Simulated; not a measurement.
## CH$_{2}$Cl$_{2}$OSi: single-point calculation

CH$_{2}$Cl$_{2}$OSi, computed with RKS PBE0-D4/def2-TZVPP.

The geometry comes from this level: PBE0-D4/def2-TZVP.

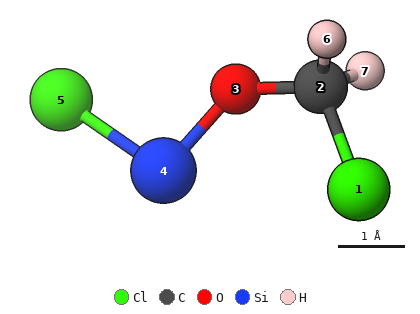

Figure 1. The structure (ball-and-stick view, seen at a tilt; atoms are numbered from 1 in the order of the input). Bond lengths as drawn: Cl–Si 2.09 Å, C–Cl 1.80 Å, C–H 1.09 Å, C–O 1.37 Å and O–Si 1.66 Å.

The input
```yaml
crystal:
  periodic: [false, false, false]
  atoms:
    - {symbol: Cl, position_ang: [-0.396667, -1.946301, 0.821731]}
    - {symbol: C, position_ang: [0.649045, -0.510839, 0.534922]}
    - {symbol: O, position_ang: [0.057238, 0.462704, -0.230492]}
    - {symbol: Si, position_ang: [-1.449678, 0.524264, -0.924546]}
    - {symbol: Cl, position_ang: [-1.231925, 2.405270, -1.805664]}
    - {symbol: H, position_ang: [0.891094, -0.116157, 1.521033]}
    - {symbol: H, position_ang: [1.542195, -0.886942, 0.037317]}
basis:
  gaussian: {orbitals: def2-TZVPP}
hamiltonian: {xc: pbe0, dispersion: d4}
output: {orbitals: {seedname: orbitals}}
```

Run on 2 threads of Arm Neoverse V1, 23 GiB of memory available, shared host.

Launched with:
```bash
dft run in.yaml --threads 2 --pin off --events-out ev --progress --plain --max-ram 4352MiB
```

What the program printed
```
Functional definition: PBE0
  name "PBE0"
  cite "Adamo & Barone, J. Chem. Phys. 110, 6158 (1999) doi:10.1063/1.478522"
  cite "Perdew, Burke & Ernzerhof, Phys. Rev. Lett. 77, 3865 (1996) doi:10.1103/PhysRevLett.77.3865"
  parent pbe
  parameter a = 0.25
  parameter kappa = 0.804
  parameter beta = 0.06672455060314922
  exchange = (1 - a)*pbe_x(kappa = kappa, mu = beta*pi^2/3) + a*exact_x
  correlation = pbe_c(beta = beta)
1390 factors; their error is unknown
mean field evaluation 1: about -36023.7742 eV, gradient 5.0e1 eV
mean field evaluation 2: about -36007.1122 eV, gradient 1.0e2 eV
mean field evaluation 4: about -36028.1876 eV, gradient 5.0e0 eV
mean field evaluation 8: about -36028.3174 eV, gradient 3.4e-1 eV
mean field evaluation 16: about -36028.3176 eV, gradient 5.3e-5 eV
mean field -36028.31757009 eV, -1324.0162498302 hartree, gradient 5.3e-5 eV, S^2 0.000000; 0 other end points of the search recorded, 0 dependent functions left out
reference -36028.31759855 eV, -1324.0162508758 hartree; 32, 32 occupied and 184, 184 virtual orbitals, 1390 factors
Total energy: -36028.49275674 eV, -1324.0226878207 hartree
```

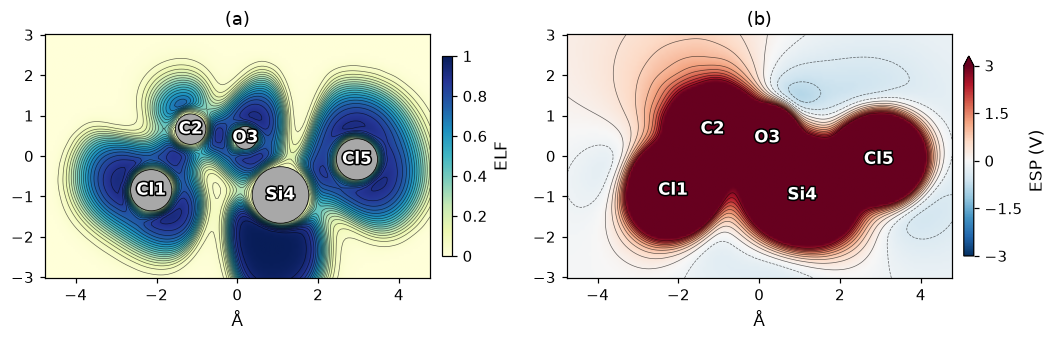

Figure 2. (a) ELF; (b) electrostatic potential on the plane of atoms Cl1, C2 and O3. Grey discs, where drawn, cover atomic cores. Atoms in the plane: Cl, C, O and Si. C–O (1.37 Å): the ELF peaks at about 0.90 between the atoms (a shared but strongly polarised pair). C–Cl (1.80 Å): the ELF peaks at about 0.90 between the atoms (a covalent bond).

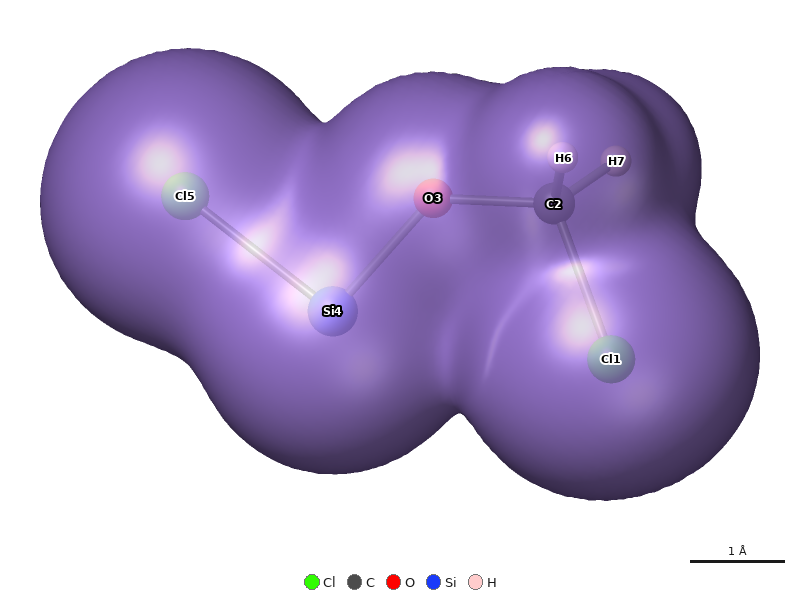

Figure 3. Isosurface of the total electron density at 0.05 e/Å³ (purple), seen at a tilt. At this value the surface is in one piece. On the grid the lowest density along these lines, outside the cores, is 1.9 e/Å³ (C–O, 1.37 Å), 0.95 e/Å³ (Si–O, 1.66 Å), 1.2 e/Å³ (C–Cl, 1.80 Å) and 0.64 e/Å³ (Si–Cl, 2.09 Å).

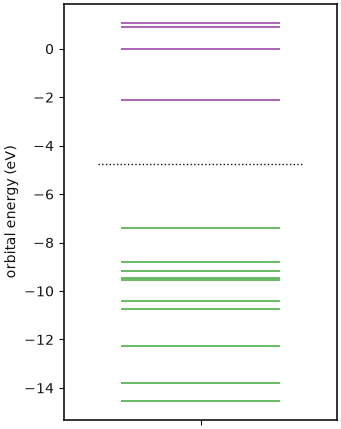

Figure 4. Orbital energies near the frontier; the dotted line parts filled from empty levels, and levels within 0.02 eV of each other stand side by side. Highest filled −7.39 eV, lowest empty −2.12 eV, 5.27 eV apart.

Key numbers

```csv
quantity,value
outcome,converged
total energy,−36028.4928 eV
mean-field energy,−36028.3176 eV
dispersion energy,−0.1752 eV
SCF solution under orbital rotations,stable
HOMO,−7.39 eV
LUMO,−2.12 eV
wall time,4.7 s (CPU time 9.1 s)
peak memory,0.55 GiB
```
